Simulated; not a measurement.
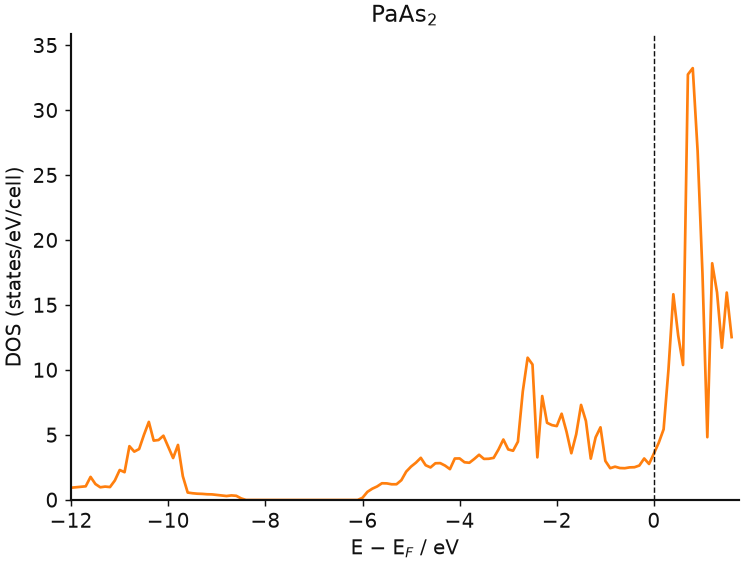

Density of states. Energies are counted from the Fermi level.

Structure: PaAs2, space group P4/nmm (No. 129), 6 atoms in the cell; a = 3.968 Å, c = 8.127 Å (tetragonal axes).

Level of theory: BLYP with D4 dispersion, NC, no spin polarisation, no spin-orbit coupling, 7×7×4 k mesh in the self-consistent step, 1143 eV cutoff, Fermi-Dirac smearing of 0.05 eV.

> Metal or insulator, and how many states lie at the Fermi level?

It is a metal. The density of states is about 3.6 per eV and cell at the Fermi level (mean within 0.1 eV) and changes fast nearby: within 0.3 eV it runs from 2.7 to 10 per eV and cell.

The density of states comes from the program's own step for it, whose mesh and broadening can differ from those of the self-consistent step. The potentials were made for another functional. Spin-orbit coupling is left out, which matters for Pa and As. The cell is at 5 GPa in this functional.

Time and hardware: the run behind this (6 atoms in its input) took 1.7 min on 2 threads of Arm Neoverse V1, with a peak memory of 2 GiB. The host was shared, so the time is rough. The program was a development build.
